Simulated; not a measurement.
# The crystal structure of In₄Ag₉

In₄Ag₉ in the cubic space group P4̄3m, a = 9.820 Å. The picture shows the structure after relaxing cell and atoms with PBEsol.

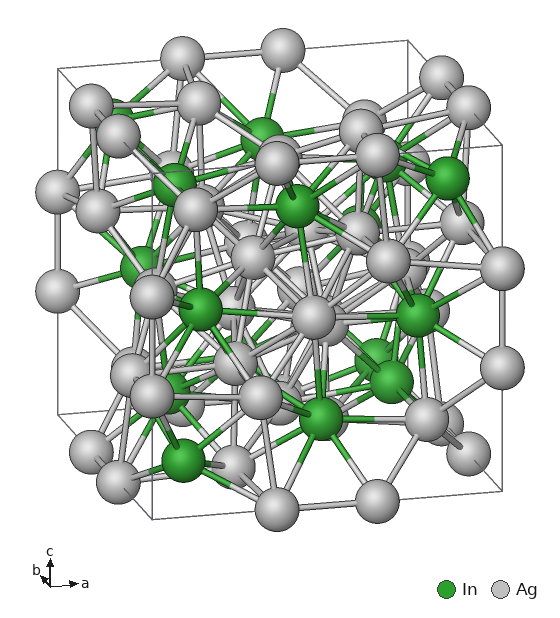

Thin lines mark the conventional cell.

Of the 16 In atoms in the cell, 12 have 11 Ag neighbours, 2.78–3.16 Å away. The other 4 have nine Ag neighbours, 2.85–2.95 Å away.

The conventional cell holds 4 formula units in 946.9 Å³, which makes a density of 10.03 g/cm³. The run says nothing on whether this crystal structure is the stable one.

Cost of the run (cell relaxation, PBEsol, In4Ag9, 52 atoms, k-mesh 4×4×4, cutoff 420 eV): 5.7 min of wall time on 8 threads of Intel Xeon Platinum 8488C (Sapphire Rapids), shared host.
